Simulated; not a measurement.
# BH2F3: nudged elastic band

System: BH2F3.
Method: RKS PBE0-D4/def2-SVP.

Figures and captions count atoms from 1; the log counts them from 0 in places.

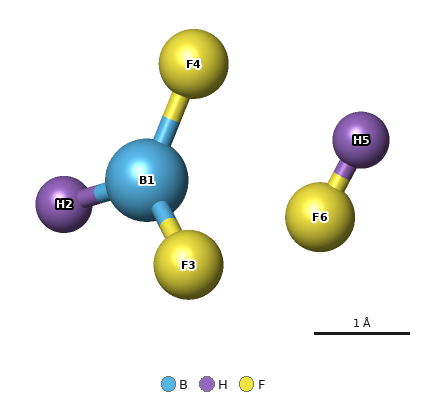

Fig. 1: The structure as given in the input (ball-and-stick view, seen at a tilt; atoms are numbered from 1 in the order of the input).

The input
```yaml
crystal:
  periodic: [false, false, false]
  atoms:
    - {symbol: B, position_ang: [-0.445688, -0.100956, -0.743211]}
    - {symbol: H, position_ang: [0.135255, 0.651285, -1.458231]}
    - {symbol: F, position_ang: [-0.323805, -1.402027, -0.871418]}
    - {symbol: F, position_ang: [-1.314976, 0.346958, 0.147698]}
    - {symbol: H, position_ang: [0.680687, 0.365338, 1.799999]}
    - {symbol: F, position_ang: [1.268627, 0.139402, 1.125262]}
basis:
  gaussian: {orbitals: def2-SVP}
hamiltonian: {xc: pbe0, dispersion: d4}
neb:
  images: 5
  climbing: true
  max_iterations: 40
  initial_path: idpp
  final_atoms:
    - {symbol: B, position_ang: [-0.573875, -0.692392, 0.227044]}
    - {symbol: H, position_ang: [0.997113, 1.420740, -0.794845]}
    - {symbol: F, position_ang: [-0.126956, -1.423886, -0.765468]}
    - {symbol: F, position_ang: [-1.618686, 0.080867, 0.052848]}
    - {symbol: H, position_ang: [1.311472, 1.364992, -0.119290]}
    - {symbol: F, position_ang: [0.011031, -0.750322, 1.399810]}
```

Command:
```bash
dft run in.yaml --threads 2 --pin off --events-out ev --progress --plain --max-ram 4352MiB
```

The program's output
```
Functional definition: PBE0
  name "PBE0"
  cite "Adamo & Barone, J. Chem. Phys. 110, 6158 (1999) doi:10.1063/1.478522"
  cite "Perdew, Burke & Ernzerhof, Phys. Rev. Lett. 77, 3865 (1996) doi:10.1103/PhysRevLett.77.3865"
  parent pbe
  parameter a = 0.25
  parameter kappa = 0.804
  parameter beta = 0.06672455060314922
  exchange = (1 - a)*pbe_x(kappa = kappa, mu = beta*pi^2/3) + a*exact_x
  correlation = pbe_c(beta = beta)
693 factors; integrals over basis functions are off by at most 3.4e-4 eV
mean field evaluation 1: about -8844.4991 eV, gradient 4.0e1 eV
mean field evaluation 2: about -8843.1349 eV, gradient 5.1e1 eV
mean field evaluation 4: about -8846.7930 eV, gradient 1.1e0 eV
mean field evaluation 8: about -8846.8408 eV, gradient 2.8e-2 eV
mean field -8846.84080129 eV, -325.1154028432 hartree, gradient 6.5e-5 eV, S^2 0.000000; 0 other end points of the search recorded, 0 dependent functions left out
the calculation of the forces begins
reference -8846.84082110 eV, -325.1154035713 hartree; 17, 17 occupied and 49, 49 virtual orbitals, 693 factors
692 factors; integrals over basis functions are off by at most 7.3e-4 eV
mean field evaluation 16: about -8847.9471 eV, gradient 1.1e0 eV
mean field -8848.02272437 eV, -325.1588377154 hartree, gradient 4.2e-5 eV, S^2 0.000000; 0 other end points of the search recorded, 0 dependent functions left out
[... from here on the field's lines of each further geometry are left out, up to the last ...]
WARN: NEB end point (image 0): max|allowed force component| = 2.748e-1 eV/Å (the criterion of neb.relax_end_points is 1.000e-2). That is over neb.f_tol: it is no minimum, so the barrier can be far off. Relax it first
WARN: NEB end point (image 6): max|allowed force component| = 3.684e-1 eV/Å (the criterion of neb.relax_end_points is 1.000e-2). That is over neb.f_tol: it is no minimum, so the barrier can be far off. Relax it first
NEB iter   1: max|band force component| = 4.950e0 eV/Å  barrier→ = 6.6751 eV  barrier← = 7.8608 eV  Δτ_max = 0.2000 Å  (176 SCF iters)
NEB iter   2: max|band force component| = 3.989e0 eV/Å  barrier→ = 5.3806 eV  barrier← = 6.5664 eV  Δτ_max = 0.2000 Å  (152 SCF iters)
NEB iter   3: max|band force component| = 7.109e0 eV/Å  barrier→ = 3.1826 eV  barrier← = 4.3683 eV  Δτ_max = 0.1012 Å  (161 SCF iters)
NEB iter   4: max|band force component| = 7.464e0 eV/Å  barrier→ = 2.4841 eV  barrier← = 3.6698 eV  Δτ_max = 0.2000 Å  (139 SCF iters)
NEB iter   5: max|band force component| = 3.896e0 eV/Å  barrier→ = 1.2147 eV  barrier← = 2.4005 eV  Δτ_max = 0.2000 Å  (139 SCF iters)
NEB iter   6: max|band force component| = 1.383e1 eV/Å  barrier→ = 1.7199 eV  barrier← = 2.9056 eV  Δτ_max = 0.1010 Å  (150 SCF iters)
NEB iter   7: max|band force component| = 2.770e0 eV/Å  barrier→ = 0.6279 eV  barrier← = 1.8137 eV  Δτ_max = 0.2000 Å  (139 SCF iters)
NEB iter   8: max|band force component| = 1.688e0 eV/Å  barrier→ = 0.6672 eV  barrier← = 1.8529 eV  Δτ_max = 0.1765 Å  (136 SCF iters)
NEB iter   9: max|band force component| = 7.460e-1 eV/Å  barrier→ = 0.3891 eV  barrier← = 1.5749 eV  Δτ_max = 0.0973 Å  (140 SCF iters)
NEB iter  10: max|band force component| = 8.689e-1 eV/Å  barrier→ = 0.3737 eV  barrier← = 1.5594 eV  CI = image 3  Δτ_max = 0.2000 Å  (140 SCF iters)
NEB iter  11: max|band force component| = 1.255e0 eV/Å  barrier→ = 0.6128 eV  barrier← = 1.7986 eV  CI = image 3  Δτ_max = 0.0987 Å  (138 SCF iters)
NEB iter  12: max|band force component| = 8.453e-1 eV/Å  barrier→ = 0.6724 eV  barrier← = 1.8581 eV  CI = image 3  Δτ_max = 0.0504 Å  (137 SCF iters)
NEB iter  13: max|band force component| = 8.863e-1 eV/Å  barrier→ = 0.7198 eV  barrier← = 1.9055 eV  CI = image 3  Δτ_max = 0.0251 Å  (138 SCF iters)
NEB iter  14: max|band force component| = 4.484e-1 eV/Å  barrier→ = 0.7092 eV  barrier← = 1.8950 eV  CI = image 3  Δτ_max = 0.0502 Å  (141 SCF iters)
NEB iter  15: max|band force component| = 1.093e0 eV/Å  barrier→ = 0.7191 eV  barrier← = 1.9048 eV  CI = image 3  Δτ_max = 0.0249 Å  (139 SCF iters)
NEB iter  16: max|band force component| = 2.712e-1 eV/Å  barrier→ = 0.7159 eV  barrier← = 1.9017 eV  CI = image 3  Δτ_max = 0.0438 Å  (122 SCF iters)
NEB iter  17: max|band force component| = 6.114e-2 eV/Å  barrier→ = 0.7155 eV  barrier← = 1.9012 eV  CI = image 3  Δτ_max = 0.0499 Å  (120 SCF iters)
NEB iter  18: max|band force component| = 7.293e-1 eV/Å  barrier→ = 0.7152 eV  barrier← = 1.9010 eV  CI = image 3  Δτ_max = 0.0225 Å  (111 SCF iters)
NEB iter  19: max|band force component| = 3.731e-1 eV/Å  barrier→ = 0.7152 eV  barrier← = 1.9009 eV  CI = image 3  Δτ_max = 0.0338 Å  (109 SCF iters)
NEB iter  20: max|band force component| = 1.466e-1 eV/Å  barrier→ = 0.7152 eV  barrier← = 1.9009 eV  CI = image 3  Δτ_max = 0.0276 Å  (104 SCF iters)
NEB iter  21: max|band force component| = 3.537e-1 eV/Å  barrier→ = 0.7152 eV  barrier← = 1.9009 eV  CI = image 3  Δτ_max = 0.0137 Å  (98 SCF iters)
NEB iter  22: max|band force component| = 1.296e-1 eV/Å  barrier→ = 0.7152 eV  barrier← = 1.9009 eV  CI = image 3  Δτ_max = 0.0086 Å  (100 SCF iters)
the calculation of the forces begins
reference -8846.21289930 eV, -325.0923278707 hartree; 17, 17 occupied and 49, 49 virtual orbitals, 694 factors
these checks for a lower state are left out or cut short: stability, starts, cluster_reference, orbital_swaps, neighbouring_geometries, increment
695 factors; integrals over basis functions are off by at most 7.2e-4 eV
mean field -8847.11851103 eV, -325.1256084880 hartree, gradient 2.8e-6 eV, S^2 0.000000; 0 other end points of the search recorded, 0 dependent functions left out
the calculation of the forces begins
reference -8847.11852946 eV, -325.1256091652 hartree; 17, 17 occupied and 49, 49 virtual orbitals, 695 factors
NEB iter  23: max|band force component| = 8.377e-3 eV/Å  barrier→ = 0.7152 eV  barrier← = 1.9009 eV  CI = image 3  Δτ_max = 0.0000 Å  (744 SCF iters)
```

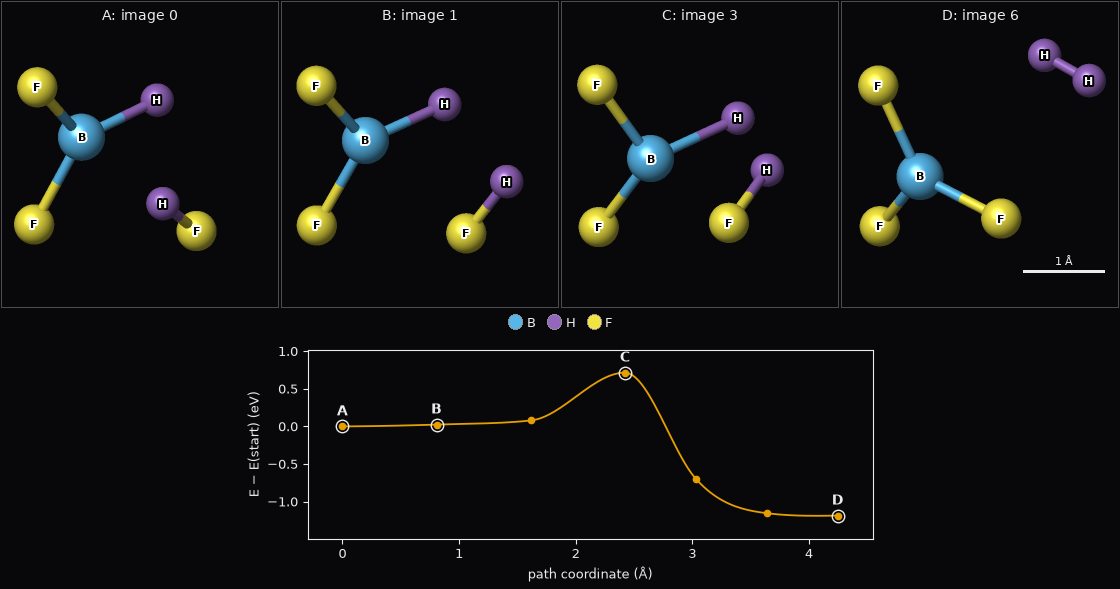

Fig. 2: Images of the last band (counted from 0; ball-and-stick, seen at a tilt) above the energy along the path; the line is a cubic interpolation that uses the forces. The highest image is number 3, 0.715 eV above the start and 1.901 eV above the end (the climbing image); the end lies 1.186 eV below the start. The path is 4.25 Å long. The band converged in 23 iterations. The end points carry forces over 0.1 eV/Å, so they aren't fully relaxed minima and the barriers are approximate.

```
Total energy: -8846.17106025 eV, -325.0907903140 hartree
Atom 0 at    -0.271464    -0.219429    -0.157547 Å, force    -0.000228     0.000236    -0.000064 eV/Å
Atom 1 at     0.165524     0.986440    -0.549951 Å, force    -0.000034     0.000017     0.000058 eV/Å
Atom 2 at     0.080257    -1.176776    -1.001008 Å, force     0.000053    -0.000015     0.000184 eV/Å
Atom 3 at    -1.502442    -0.171351     0.326238 Å, force    -0.000005    -0.000094    -0.000125 eV/Å
Atom 4 at     0.744623     0.731862     0.333657 Å, force     0.000044     0.000098    -0.000191 eV/Å
Atom 5 at     0.783603    -0.150746     1.048711 Å, force     0.000171    -0.000243     0.000138 eV/Å
Dipole moment:     0.219826     0.374096    -0.021261 e Å
```

The last band as extended XYZ (Å, eV, eV/Å)
```
6
Properties=species:S:1:pos:R:3:forces:R:3 image=0 energy=-8846.88621
B    -0.4457   -0.1010   -0.7432   -0.0161  -0.1304   0.2748
H     0.1353    0.6513   -1.4582    0.1147   0.1768  -0.1917
F    -0.3238   -1.4020   -0.8714   -0.0224  -0.0091   0.0049
F    -1.3150    0.3470    0.1477    0.0323  -0.0213   0.0148
H     0.6807    0.3653    1.8000   -0.0774   0.0109   0.0090
F     1.2686    0.1394    1.1253   -0.0311  -0.0269  -0.1119
6
Properties=species:S:1:pos:R:3:forces:R:3 image=1 energy=-8846.86140
B    -0.4478   -0.1410   -0.6119   -0.0011  -0.0011  -0.0097
H     0.1343    0.7559   -1.1649   -0.0057  -0.0059  -0.0245
F    -0.2228   -1.3967   -0.9323   -0.0093  -0.0049  -0.0027
F    -1.4719    0.1249    0.1806    0.0105   0.0060   0.0071
H     0.9797    0.7602    1.4276   -0.0140   0.0081   0.0436
F     1.0286   -0.1032    1.1011    0.0196  -0.0023  -0.0139
6
Properties=species:S:1:pos:R:3:forces:R:3 image=2 energy=-8846.80720
B    -0.4466   -0.1491   -0.4692   -0.0450   0.0158  -0.0790
H     0.0839    0.8845   -0.8139   -0.0533  -0.0141  -0.0604
F    -0.0220   -1.2976   -0.9537   -0.0226  -0.0165  -0.0063
F    -1.5974   -0.1139    0.1701   -0.0170  -0.0208  -0.0103
H     1.1376    0.7277    0.8287    0.0958   0.0099   0.1239
F     0.8445   -0.0514    1.2382    0.0422   0.0257   0.0321
6
Properties=species:S:1:pos:R:3:forces:R:3 image=3 energy=-8846.17104
B    -0.2715   -0.2194   -0.1575   -0.0002   0.0002  -0.0001
H     0.1655    0.9864   -0.5500    0.0000   0.0000   0.0001
F     0.0803   -1.1768   -1.0010    0.0001   0.0000   0.0002
F    -1.5024   -0.1714    0.3262    0.0000  -0.0001  -0.0001
H     0.7446    0.7319    0.3337    0.0000   0.0001  -0.0002
F     0.7836   -0.1507    1.0487    0.0002  -0.0002   0.0001
6
Properties=species:S:1:pos:R:3:forces:R:3 image=4 energy=-8847.58209
B    -0.1864   -0.4574    0.0468    0.2674  -0.7454   0.6436
H     0.1483    1.1939   -0.4557    0.2301   0.4634  -0.0076
F     0.0646   -1.0206   -1.1199    0.0259   0.1311   0.0086
F    -1.4395   -0.2511    0.4055    0.0688   0.1087  -0.0372
H     0.6451    1.0215    0.1203   -0.2749   0.8932  -0.7212
F     0.7680   -0.4863    1.0030   -0.3173  -0.8510   0.1137
6
Properties=species:S:1:pos:R:3:forces:R:3 image=5 energy=-8848.03986
B    -0.2195   -0.6959    0.1103   -0.0038  -0.0785   0.0202
H     0.1955    1.4895   -0.5068    0.0178   0.0904  -0.0249
F     0.0697   -1.0675   -1.1141   -0.0061  -0.0222   0.0055
F    -1.4468   -0.3464    0.4145   -0.0035  -0.0221   0.0101
H     0.7012    1.3728    0.0482    0.0226   0.1139  -0.0313
F     0.7001   -0.7526    1.0480   -0.0270  -0.0816   0.0205
6
Properties=species:S:1:pos:R:3:forces:R:3 image=6 energy=-8848.07194
B    -0.3359   -0.7899    0.3516   -0.0106  -0.0049  -0.0065
H     0.4137    1.5889   -0.9740   -0.3558  -0.0039  -0.3590
F    -0.1183   -1.4170   -0.7795   -0.0107   0.0244   0.0392
F    -1.4989   -0.2268    0.5757    0.0412  -0.0203  -0.0118
H     0.9371    1.5890   -0.4409    0.3553  -0.0073   0.3684
F     0.6024   -0.7442    1.2672   -0.0194   0.0119  -0.0303
```

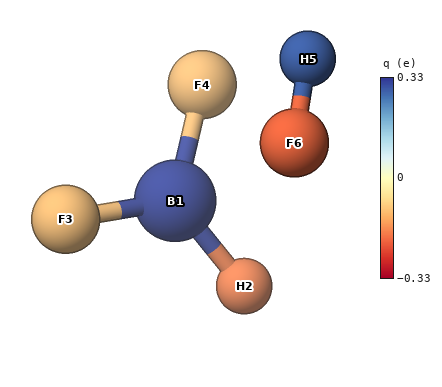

Fig. 3: Mulliken charges, as the colour of each atom (ball-and-stick view, seen at a tilt; atoms are numbered from 1 in the order of the input). By element: B +0.31, H −0.18 to +0.28 and F −0.20 to −0.11 e.

Key numbers

| quantity | value |
| --- | --- |
| outcome | converged |
| highest image above the start | 0.715 eV |
| highest image above the end | 1.901 eV |
| dipole moment (one image of the band) | 2.09 D |
| hardware | 2 threads of Arm Neoverse V1, 23 GiB of memory available, shared host |
| wall time | 2 min (CPU time 3.8 min) |
| peak memory | 0.38 GiB |
